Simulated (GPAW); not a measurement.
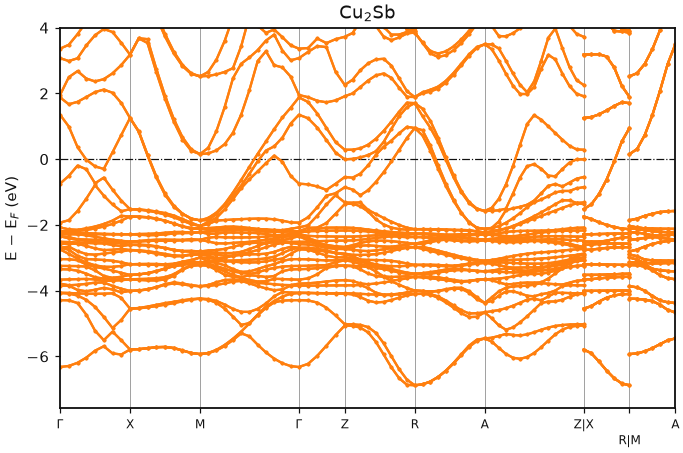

Band structure. Energies are counted from the Fermi level.

What lattice type does the k path imply?

A primitive tetragonal lattice: the path Γ–X–M–Γ–Z–R–A–Z|X–R|M–A runs through the special points of its Brillouin zone.

System: Cu2Sb, space group P4/nmm, 6 atoms in the cell.

```cif
data_structure
_symmetry_space_group_name_H-M 'P 1'
_symmetry_Int_Tables_number 1
_cell_length_a 4.0006
_cell_length_b 4.0006
_cell_length_c 6.1043
_cell_angle_alpha 90.000
_cell_angle_beta 90.000
_cell_angle_gamma 90.000
_cell_volume 97.70
loop_
_atom_site_label
_atom_site_type_symbol
_atom_site_fract_x
_atom_site_fract_y
_atom_site_fract_z
_atom_site_occupancy
Sb1 Sb 0.00000 0.50000 0.30000 1
Sb2 Sb 0.50000 0.00000 0.70000 1
Cu1 Cu 0.00000 0.50000 0.73000 1
Cu2 Cu 0.50000 0.00000 0.27000 1
Cu3 Cu 0.50000 0.50000 0.00000 1
Cu4 Cu 0.00000 0.00000 0.00000 1
```

Level of theory: PBEsol, PAW data sets generated in the run's folder for this functional, spin-orbit coupling, no magnetisation, 4×4×3 k mesh, 600 eV cutoff, Fermi-Dirac smearing of 0.05 eV; code GPAW.

Is there a gap at the Fermi level?

A metal: bands cross the Fermi level along this path.

The k mesh is coarse (spacing up to 0.39 Å⁻¹), so the values aren't converged. Spin-orbit coupling was added after a scalar SCF, so levels and gaps hold it while energy, forces, pressure and moments don't. This program's spin-orbit splittings come out too wide for heavy elements. The cell is at −3 GPa in this functional. Bands are joined in order of energy, so crossings between the computed points show as narrow gaps.

The PBEsol band structure behind this (6 atoms in its input) took 6.3 min of wall time on one thread of Arm Neoverse V1. The host was shared, so the time is rough.
